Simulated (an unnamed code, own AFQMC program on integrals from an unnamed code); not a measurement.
**BCN (triplet): quantum Monte Carlo beside coupled cluster at angle B1–C2–N3 = 158.7°, cc-pVDZ**

How near does AFQMC come to the top of the ladder for BCN (triplet)?

Program: unnamed code, Gaussian basis, and an in-house AFQMC program on its integrals; all values are calculated. Level of theory: cc-pVDZ, frozen cores. These are calculated values, not measurements.

Plan: PBE (unrestricted); r2SCAN (unrestricted); PBE0 (unrestricted); B3LYP (unrestricted); wB97M-V (unrestricted); B2PLYP (unrestricted); CCSD(T) on UHF; CCSDT(Q) on UHF; Phaseless AFQMC, CISD trial on UHF; Phaseless AFQMC, single-determinant trial on UHF; Free-projection AFQMC, CISD trial on UHF.

1 further run of the same task is left out (it didn't finish). Runs told in other sessions of the task aren't counted.

**1. The geometry**

The geometry derives from a PBE0/def2-TZVP stationary point (not a proven minimum). One angle is set to the value named; bond lengths are kept.

3 atoms, charge 0, spin multiplicity 3.

Atoms are counted from 1 here; the program's logs count them from 0.

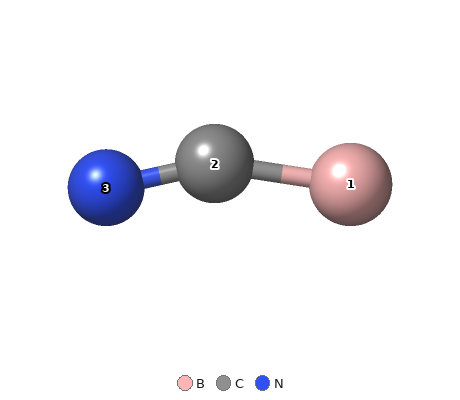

The structure; boron pink, carbon grey, nitrogen blue; atoms are numbered from 1 in the order of the file.

**2. PBE (unrestricted)**

Input file in.yaml:

```yaml
crystal:
  periodic: [false, false, false]
  atoms:
    - {symbol: B, position_ang: [0.107262, 0.000000, 1.444127]}
    - {symbol: C, position_ang: [-0.160859, 0.000000, 0.018318]}
    - {symbol: N, position_ang: [0.055146, 0.000000, -1.130349]}
basis:
  gaussian: {orbitals: cc-pVDZ}
magnetization: {spin_polarized: true, initial_magnetization: 2}
hamiltonian: {xc: {name: PBE}}
output: {orbitals: {seedname: orbitals}}
```

Run with:

```console
$ dft run in.yaml --threads 1 --pin off --events-out ev --progress --plain --max-ram 1382MiB
```

Standard output:

```text
Functional definition: PBE
  name "PBE"
  cite "Perdew, Burke & Ernzerhof, Phys. Rev. Lett. 77, 3865 (1996) doi:10.1103/PhysRevLett.77.3865"
  parent pbe
  parameter kappa = 0.804
  parameter beta = 0.06672455060314922
  exchange = pbe_x(kappa = kappa, mu = beta*pi^2/3)
  correlation = pbe_c(beta = beta)
532 factors; their error is unknown
mean field evaluation 1: about -3187.2271 eV, gradient 3.3e1 eV
mean field evaluation 2: about -3058.9036 eV, gradient 1.2e2 eV
mean field evaluation 4: about -3191.7341 eV, gradient 2.3e1 eV
mean field evaluation 8: about -3193.9016 eV, gradient 5.0e-2 eV
mean field evaluation 16: about -3193.8774 eV, gradient 2.0e-5 eV
mean field evaluation 32: about -3193.8050 eV, gradient 2.1e-1 eV
mean field -3193.87737874 eV, -117.3728287808 hartree, gradient 5.2e-6 eV, S^2 2.008299; 4 other end points of the search recorded, 0 dependent functions left out
reference -3193.87740266 eV, -117.3728296597 hartree; 10, 8 occupied and 32, 34 virtual orbitals, 532 factors
Total energy: -3193.87740266 eV, -117.3728296597 hartree
```

Run time: 0.87 s. Hardware: 1 thread of AMD EPYC 9R45 (Zen 5), shared host.

From the report: ⟨S²⟩ of the determinant 2.008 (pure triplet: 2.00).

**3. r2SCAN (unrestricted)**

Edit in.yaml of step 2 so:

```diff
@@ -9,3 +9,2 @@
 magnetization: {spin_polarized: true, initial_magnetization: 2}
-hamiltonian: {xc: {name: PBE}}
-output: {orbitals: {seedname: orbitals}}
+hamiltonian: {xc: {name: r2SCAN}}
```

The command is unchanged.

Standard output:

```text
Functional definition: r2SCAN
  name "r2SCAN"
  cite "Furness, Kaplan, Ning, Perdew & Sun, J. Phys. Chem. Lett. 11, 8208 (2020) doi:10.1021/acs.jpclett.0c02405"
  cite "Furness, Kaplan, Ning, Perdew & Sun, J. Phys. Chem. Lett. 11, 9248 (2020) doi:10.1021/acs.jpclett.0c03077"
  parent r2scan
  parameter k0 = 0.174
  parameter k1 = 0.065
  parameter a1 = 4.9479
  exchange = r2scan_x(k0 = k0, k1 = k1, a1 = a1)
  correlation = r2scan_c
532 factors; their error is unknown
mean field evaluation 1: about -3190.3226 eV, gradient 3.1e1 eV
mean field evaluation 2: about -3087.0641 eV, gradient 1.2e2 eV
mean field evaluation 4: about -3194.8856 eV, gradient 1.8e1 eV
mean field evaluation 8: about -3196.3026 eV, gradient 4.3e-2 eV
mean field evaluation 16: about -3196.2845 eV, gradient 3.4e-4 eV
mean field evaluation 32: about -3196.2034 eV, gradient 9.8e-6 eV
mean field -3196.28451714 eV, -117.4612894854 hartree, gradient 9.9e-6 eV, S^2 2.014111; 4 other end points of the search recorded, 0 dependent functions left out
reference -3196.28452473 eV, -117.4612897645 hartree; 10, 8 occupied and 32, 34 virtual orbitals, 532 factors
Total energy: -3196.28452473 eV, -117.4612897645 hartree
```

Wall time 1.7 s (1 thread of AMD EPYC 9R45 (Zen 5), shared host).

From the report: ⟨S²⟩ of the determinant 2.014 (pure triplet: 2.00).

**4. PBE0 (unrestricted)**

Edit in.yaml of step 3 so:

```diff
@@ -9,2 +9,3 @@
 magnetization: {spin_polarized: true, initial_magnetization: 2}
-hamiltonian: {xc: {name: r2SCAN}}
+hamiltonian: {xc: {name: PBE0}}
+output: {orbitals: {seedname: orbitals}}
```

Launched as before.

Standard output:

```text
Functional definition: PBE0
  name "PBE0"
  cite "Adamo & Barone, J. Chem. Phys. 110, 6158 (1999) doi:10.1063/1.478522"
  cite "Perdew, Burke & Ernzerhof, Phys. Rev. Lett. 77, 3865 (1996) doi:10.1103/PhysRevLett.77.3865"
  parent pbe
  parameter a = 0.25
  parameter kappa = 0.804
  parameter beta = 0.06672455060314922
  exchange = (1 - a)*pbe_x(kappa = kappa, mu = beta*pi^2/3) + a*exact_x
  correlation = pbe_c(beta = beta)
404 factors; integrals over basis functions are off by at most 1.1e-3 eV
mean field evaluation 1: about -3188.6191 eV, gradient 2.9e1 eV
mean field evaluation 2: about -3122.5488 eV, gradient 1.0e2 eV
mean field evaluation 4: about -3193.4245 eV, gradient 9.9e0 eV
mean field evaluation 8: about -3193.9881 eV, gradient 1.4e-1 eV
mean field evaluation 16: about -3193.9884 eV, gradient 2.4e-4 eV
mean field -3193.98841565 eV, -117.3769093119 hartree, gradient 5.3e-6 eV, S^2 2.013360; 1 other end points of the search recorded, 0 dependent functions left out
reference -3193.98843371 eV, -117.3769099757 hartree; 10, 8 occupied and 32, 34 virtual orbitals, 404 factors
Total energy: -3193.98843371 eV, -117.3769099757 hartree
```

Run time: 0.51 s. Hardware: 1 thread of AMD EPYC 9R45 (Zen 5), shared host.

From the report: ⟨S²⟩ of the determinant 2.013 (pure triplet: 2.00).

**5. B3LYP (unrestricted)**

Edit in.yaml of step 4 so:

```diff
@@ -9,3 +9,2 @@
 magnetization: {spin_polarized: true, initial_magnetization: 2}
-hamiltonian: {xc: {name: PBE0}}
-output: {orbitals: {seedname: orbitals}}
+hamiltonian: {xc: {name: B3LYP}}
```

The command is unchanged.

Standard output:

```text
Functional definition: B3LYP
  name "B3LYP"
  cite "Stephens, Devlin, Chabalowski & Frisch, J. Phys. Chem. 98, 11623 (1994) doi:10.1021/j100096a001"
  cite "Becke, Phys. Rev. A 38, 3098 (1988) doi:10.1103/PhysRevA.38.3098"
  cite "Lee, Yang & Parr, Phys. Rev. B 37, 785 (1988) doi:10.1103/PhysRevB.37.785"
  cite "Vosko, Wilk & Nusair, Can. J. Phys. 58, 1200 (1980) doi:10.1139/p80-159"
  parameter a0 = 0.2
  parameter ax = 0.72
  parameter ac = 0.81
  exchange = (1 - a0 - ax)*slater_x + ax*b88_x + a0*exact_x
  correlation = (1 - ac)*vwn_rpa_c + ac*lyp_c
404 factors; integrals over basis functions are off by at most 1.1e-3 eV
mean field evaluation 1: about -3192.0134 eV, gradient 3.1e1 eV
mean field evaluation 2: about -3106.1496 eV, gradient 1.1e2 eV
mean field evaluation 4: about -3197.1933 eV, gradient 1.3e1 eV
mean field evaluation 8: about -3197.9756 eV, gradient 4.0e-1 eV
mean field evaluation 16: about -3197.9768 eV, gradient 2.8e-4 eV
mean field -3197.97677469 eV, -117.5234788033 hartree, gradient 5.9e-6 eV, S^2 2.010095; 1 other end points of the search recorded, 0 dependent functions left out
reference -3197.97693582 eV, -117.5234847248 hartree; 10, 8 occupied and 32, 34 virtual orbitals, 404 factors
Total energy: -3197.97693582 eV, -117.5234847248 hartree
```

It took 0.6 s on 1 thread of AMD EPYC 9R45 (Zen 5), shared host.

From the report: ⟨S²⟩ of the determinant 2.010 (pure triplet: 2.00).

**6. wB97M-V (unrestricted)**

Edit in.yaml of step 5 so:

```diff
@@ -9,2 +9,3 @@
 magnetization: {spin_polarized: true, initial_magnetization: 2}
-hamiltonian: {xc: {name: B3LYP}}
+hamiltonian: {xc: {name: wB97M-V}}
+output: {orbitals: {seedname: orbitals}}
```

Same command.

Standard output:

```text
Functional definition: wB97M-V
  name "wB97M-V"
  cite "Mardirossian & Head-Gordon, J. Chem. Phys. 144, 214110 (2016) doi:10.1063/1.4952647"
  cite "Becke, J. Chem. Phys. 107, 8554 (1997) doi:10.1063/1.475007"
  cite "Vydrov & Van Voorhis, J. Chem. Phys. 133, 244103 (2010) doi:10.1063/1.3521275"
  # Of w^i u^j: cxij and so on, Table III.
  parameter omega = 0.3/bohr
  parameter cx = 0.15
  parameter cx01 = 1.007
  parameter cx10 = 0.259
  parameter css00 = 0.443
  parameter css04 = -1.437
  parameter css10 = -4.535
  parameter css20 = -3.390
  parameter css43 = 4.278
  parameter cos00 = 1.000
  parameter cos10 = 1.358
  parameter cos20 = 2.924
  parameter cos21 = -8.812
  parameter cos60 = -1.390
  parameter cos61 = 9.142
  parameter b = 6.0
  parameter c = 0.01
  gx(w, u) = 1 - cx + cx01*u + cx10*w
  gss(w, u) = css00 + css04*u^4 + css10*w + css20*w^2 + css43*w^4*u^3
  gos(w, u) = cos00 + cos10*w + (cos20 + cos21*u)*w^2 + (cos60 + cos61*u)*w^6
  exchange = spin_sum(e_x_unif_sr(omega)*gx(b97_w, b97_u_x)) + cx*exact_x_sr(omega) + exact_x_lr(omega)
  correlation = spin_sum(e_c_pw_mod_same_spin*gss(b97_w, b97_u_same))
      + integral(e_c_pw_mod_opposite_spin*gos(b97_w_opposite, b97_u_opposite)) + vv10(b, c)
404 factors; integrals over basis functions are off by at most 1.1e-3 eV
115 factors; integrals over basis functions are off by at most 1.1e-5 eV
mean field evaluation 1: about -3191.8356 eV, gradient 2.7e1 eV
mean field evaluation 2: about -3182.1336 eV, gradient 5.3e1 eV
mean field evaluation 4: about -3196.6055 eV, gradient 3.3e0 eV
mean field evaluation 8: about -3196.8141 eV, gradient 1.6e-1 eV
mean field evaluation 16: about -3196.8150 eV, gradient 1.2e-3 eV
mean field evaluation 32: about -3196.7856 eV, gradient 1.4e-1 eV
mean field -3196.81496188 eV, -117.4807829701 hartree, gradient 5.3e-6 eV, S^2 2.010457; 1 other end points of the search recorded, 0 dependent functions left out
reference -3196.81498700 eV, -117.4807838932 hartree; 10, 8 occupied and 32, 34 virtual orbitals, 404 factors
Total energy: -3196.81498700 eV, -117.4807838932 hartree
```

Wall time 1.8 s (1 thread of AMD EPYC 9R45 (Zen 5), shared host).

From the report: ⟨S²⟩ of the determinant 2.010 (pure triplet: 2.00).

**7. B2PLYP (unrestricted)**

Edit in.yaml of step 6 so:

```diff
@@ -9,3 +9,3 @@
 magnetization: {spin_polarized: true, initial_magnetization: 2}
-hamiltonian: {xc: {name: wB97M-V}}
-output: {orbitals: {seedname: orbitals}}
+hamiltonian: {xc: {name: B2PLYP}}
+correlation: {electrons: outside_noble_gas}
```

Same command.

Standard output:

```text
Functional definition: B2PLYP
  name "B2PLYP"
  cite "Grimme, J. Chem. Phys. 124, 034108 (2006) doi:10.1063/1.2148954"
  cite "Becke, Phys. Rev. A 38, 3098 (1988) doi:10.1103/PhysRevA.38.3098"
  cite "Lee, Yang & Parr, Phys. Rev. B 37, 785 (1988) doi:10.1103/PhysRevB.37.785"
  parameter a = 0.53
  parameter c = 0.27
  exchange = (1 - a)*b88_x + a*exact_x
  correlation = (1 - c)*lyp_c + c*(mp2_os + mp2_ss)
404 factors; integrals over basis functions are off by at most 1.1e-3 eV
mean field evaluation 1: about -3186.9368 eV, gradient 2.6e1 eV
mean field evaluation 2: about -3187.2331 eV, gradient 2.6e1 eV
mean field evaluation 4: about -3191.6094 eV, gradient 4.7e0 eV
mean field evaluation 8: about -3191.9733 eV, gradient 4.1e-1 eV
mean field evaluation 16: about -3191.9772 eV, gradient 6.1e-4 eV
mean field evaluation 32: about -3191.9590 eV, gradient 9.6e-1 eV
mean field -3191.97722664 eV, -117.3029994791 hartree, gradient 5.9e-6 eV, S^2 2.025674; 4 other end points of the search recorded, 0 dependent functions left out
3 core orbitals not correlated: weight in the atoms' cores, before any rotation towards them, 1.000 or more for the frozen orbitals, at most 0.000 for the correlated occupied ones
reference -3191.97732961 eV, -117.3030032632 hartree; 7, 5 occupied and 32, 34 virtual orbitals, 404 factors
second order -10.54956448 eV of doubles, -0.00000000 eV of singles
Total energy: -3194.82571202 eV, -117.4076793861 hartree
```

Wall time 1.1 s (1 thread of AMD EPYC 9R45 (Zen 5), shared host).

From the report: ⟨S²⟩ of the determinant 2.026 (pure triplet: 2.00).

**8. CCSD(T) on UHF**

Edit in.yaml of step 7 so:

```diff
@@ -9,3 +9,2 @@
 magnetization: {spin_polarized: true, initial_magnetization: 2}
-hamiltonian: {xc: {name: B2PLYP}}
-correlation: {electrons: outside_noble_gas}
+correlation: {method: ccsd_t, electrons: outside_noble_gas, hamiltonian_folder: ham}
```

Same command.

Standard output:

```text
Functional definition: HF
  name "HF"
  cite "Fock, Z. Phys. 61, 126 (1930) doi:10.1007/BF01340294"
  parent pbe
  exchange = exact_x
  correlation = 0
404 factors; integrals over basis functions are off by at most 1.1e-3 eV
mean field evaluation 1: about -3175.2791 eV, gradient 2.2e1 eV
mean field evaluation 2: about -3175.2826 eV, gradient 2.2e1 eV
mean field evaluation 4: about -3179.5576 eV, gradient 4.9e0 eV
mean field evaluation 8: about -3180.2022 eV, gradient 2.5e-1 eV
mean field evaluation 16: about -3180.2232 eV, gradient 4.1e-2 eV
mean field evaluation 32: about -3175.2822 eV, gradient 2.2e1 eV
mean field evaluation 64: about -3179.8492 eV, gradient 4.9e0 eV
mean field evaluation 96: about -3180.0821 eV, gradient 2.9e0 eV
mean field evaluation 128: about -3179.7819 eV, gradient 3.8e0 eV
mean field evaluation 160: about -3180.1567 eV, gradient 5.5e-2 eV
mean field evaluation 192: about -3173.3614 eV, gradient 3.4e0 eV
mean field evaluation 224: about -3175.6753 eV, gradient 6.7e-3 eV
mean field evaluation 256: about -3180.1554 eV, gradient 7.0e-4 eV
mean field evaluation 288: about -3175.6639 eV, gradient 3.0e-1 eV
mean field evaluation 320: about -3175.3122 eV, gradient 2.0e0 eV
mean field evaluation 352: about -3175.6869 eV, gradient 9.8e-4 eV
mean field evaluation 384: about -3175.5087 eV, gradient 1.3e-2 eV
mean field evaluation 416: about -3174.4332 eV, gradient 9.8e-1 eV
mean field evaluation 448: about -3174.0517 eV, gradient 4.7e-1 eV
mean field evaluation 480: about -3175.3225 eV, gradient 1.6e0 eV
mean field evaluation 512: about -3176.3361 eV, gradient 3.3e-1 eV
mean field evaluation 544: about -3173.8121 eV, gradient 1.2e-1 eV
mean field evaluation 576: about -3175.5087 eV, gradient 2.0e-2 eV
mean field -3180.22339637 eV, -116.8710541838 hartree, gradient 5.1e-6 eV, S^2 2.179446; 10 other end points of the search recorded, 0 dependent functions left out
determinant -3180.22339637 eV, -116.8710541838 hartree, with singles and doubles -3188.76530335 eV, -117.1849634755 hartree
determinant -3180.15540882 eV, -116.8685556872 hartree, with singles and doubles -3188.69003551 eV, -117.1821974332 hartree
determinant -3180.22339637 eV, -116.8710541838 hartree, with singles and doubles -3188.76724144 eV, -117.1850346987 hartree
determinant -3180.15540882 eV, -116.8685556872 hartree, with singles and doubles -3188.69213213 eV, -117.1822744827 hartree
3 core orbitals not correlated: weight in the atoms' cores, before any rotation towards them, 1.000 or more for the frozen orbitals, at most 0.000 for the correlated occupied ones
reference -3180.22339637 eV, -116.8710541838 hartree; 7, 5 occupied and 32, 34 virtual orbitals, 404 factors
second order -7.78245408 eV of doubles, -0.00000000 eV of singles
cycle   1  -8.54384650 eV  change   -1.4e-6 eV  update   1.8e-6
perturbative correction -0.38974590 eV, -0.0143228976 hartree
Total energy: -3189.15698877 eV, -117.1993576490 hartree
```

It took 1.8 s on 1 thread of AMD EPYC 9R45 (Zen 5), shared host.

From the report: ⟨S²⟩ of the determinant 2.179 (pure triplet: 2.00); correlation -8.9336 eV; T1 0.047; largest double amplitude 0.07.

This run also writes the integrals to the folder ham.

**9. CCSDT(Q) on UHF**

Edit in.yaml of step 8 so:

```diff
@@ -9,2 +9,2 @@
 magnetization: {spin_polarized: true, initial_magnetization: 2}
-correlation: {method: ccsd_t, electrons: outside_noble_gas, hamiltonian_folder: ham}
+correlation: {method: ccsdt_q, electrons: outside_noble_gas}
```

The command is unchanged.

Standard output:

```text
Functional definition: HF
  name "HF"
  cite "Fock, Z. Phys. 61, 126 (1930) doi:10.1007/BF01340294"
  parent pbe
  exchange = exact_x
  correlation = 0
759 factors; integrals over basis functions are off by at most 1.6e-7 eV
mean field evaluation 1: about -3175.2791 eV, gradient 2.2e1 eV
mean field evaluation 2: about -3175.2826 eV, gradient 2.2e1 eV
mean field evaluation 4: about -3179.5576 eV, gradient 4.9e0 eV
mean field evaluation 8: about -3180.2023 eV, gradient 2.5e-1 eV
mean field evaluation 16: about -3180.2232 eV, gradient 4.1e-2 eV
mean field evaluation 32: about -3175.2822 eV, gradient 2.2e1 eV
mean field evaluation 64: about -3179.8492 eV, gradient 4.9e0 eV
mean field evaluation 96: about -3180.0820 eV, gradient 3.0e0 eV
mean field evaluation 128: about -3179.7819 eV, gradient 3.8e0 eV
mean field evaluation 160: about -3180.1568 eV, gradient 5.5e-2 eV
mean field evaluation 192: about -3173.3614 eV, gradient 3.4e0 eV
mean field evaluation 224: about -3175.6753 eV, gradient 6.7e-3 eV
mean field evaluation 256: about -3180.1554 eV, gradient 7.0e-4 eV
mean field evaluation 288: about -3175.6640 eV, gradient 3.0e-1 eV
mean field evaluation 320: about -3175.3123 eV, gradient 2.0e0 eV
mean field evaluation 352: about -3175.6870 eV, gradient 9.8e-4 eV
mean field evaluation 384: about -3175.5087 eV, gradient 1.3e-2 eV
mean field evaluation 416: about -3174.4332 eV, gradient 9.8e-1 eV
mean field evaluation 448: about -3174.0518 eV, gradient 4.7e-1 eV
mean field evaluation 480: about -3175.3225 eV, gradient 1.6e0 eV
mean field evaluation 512: about -3176.3362 eV, gradient 3.3e-1 eV
mean field evaluation 544: about -3173.8121 eV, gradient 1.2e-1 eV
mean field evaluation 576: about -3175.5087 eV, gradient 2.0e-2 eV
mean field -3180.22342814 eV, -116.8710553514 hartree, gradient 5.1e-6 eV, S^2 2.179443; 10 other end points of the search recorded, 0 dependent functions left out
determinant -3180.22342814 eV, -116.8710553514 hartree, with singles and doubles -3188.76532992 eV, -117.1849644516 hartree
determinant -3180.15544033 eV, -116.8685568455 hartree, with singles and doubles -3188.69006176 eV, -117.1821983981 hartree
determinant -3180.22342814 eV, -116.8710553514 hartree, with singles and doubles -3188.76726834 eV, -117.1850356874 hartree
determinant -3180.15544033 eV, -116.8685568455 hartree, with singles and doubles -3188.69215875 eV, -117.1822754609 hartree
3 core orbitals not correlated: weight in the atoms' cores, before any rotation towards them, 1.000 or more for the frozen orbitals, at most 0.000 for the correlated occupied ones
reference -3180.22342814 eV, -116.8710553514 hartree; 7, 5 occupied and 32, 34 virtual orbitals, 759 factors
second order -7.78246425 eV of doubles, -0.00000000 eV of singles
cycle   1  -7.90633815 eV  change   -1.2e-1 eV  update   1.2e-1
cycle   2  -8.49978598 eV  change   -5.9e-1 eV  update   6.0e-2
cycle   3  -8.97384421 eV  change   -4.7e-1 eV  update   4.3e-2
cycle   4  -8.97703898 eV  change   -3.2e-3 eV  update   2.1e-2
cycle   5  -8.94629552 eV  change    3.1e-2 eV  update   1.4e-2
cycle   6  -8.96161400 eV  change   -1.5e-2 eV  update   4.9e-3
cycle   7  -8.96995645 eV  change   -8.3e-3 eV  update   2.9e-3
cycle   8  -8.96647271 eV  change    3.5e-3 eV  update   1.5e-3
cycle   9  -8.96535448 eV  change    1.1e-3 eV  update   8.1e-4
cycle  10  -8.96703661 eV  change   -1.7e-3 eV  update   4.7e-4
cycle  11  -8.96639018 eV  change    6.5e-4 eV  update   2.9e-4
cycle  12  -8.96655161 eV  change   -1.6e-4 eV  update   1.6e-4
cycle  13  -8.96660722 eV  change   -5.6e-5 eV  update   8.1e-5
cycle  14  -8.96652807 eV  change    7.9e-5 eV  update   4.5e-5
cycle  15  -8.96647954 eV  change    4.9e-5 eV  update   2.8e-5
cycle  16  -8.96650155 eV  change   -2.2e-5 eV  update   1.5e-5
cycle  17  -8.96651648 eV  change   -1.5e-5 eV  update   1.0e-5
cycle  18  -8.96652419 eV  change   -7.7e-6 eV  update   6.1e-6
cycle  19  -8.96653295 eV  change   -8.8e-6 eV  update   3.5e-6
cycle  20  -8.96653630 eV  change   -3.4e-6 eV  update   2.2e-6
cycle  21  -8.96653471 eV  change    1.6e-6 eV  update   1.3e-6
cycle  22  -8.96653336 eV  change    1.4e-6 eV  update   8.4e-7
cycle  23  -8.96653300 eV  change    3.5e-7 eV  update   4.7e-7
perturbative correction -0.04970307 eV, -0.0018265541 hartree
Total energy: -3189.23966422 eV, -117.2023959157 hartree
```

It took 14 s on 1 thread of AMD EPYC 9R45 (Zen 5), shared host; peak memory 0.42 GiB.

From the report: ⟨S²⟩ of the determinant 2.179 (pure triplet: 2.00); correlation -9.0162 eV; T1 0.050; largest double amplitude 0.07.

[end of part 1 of 2]
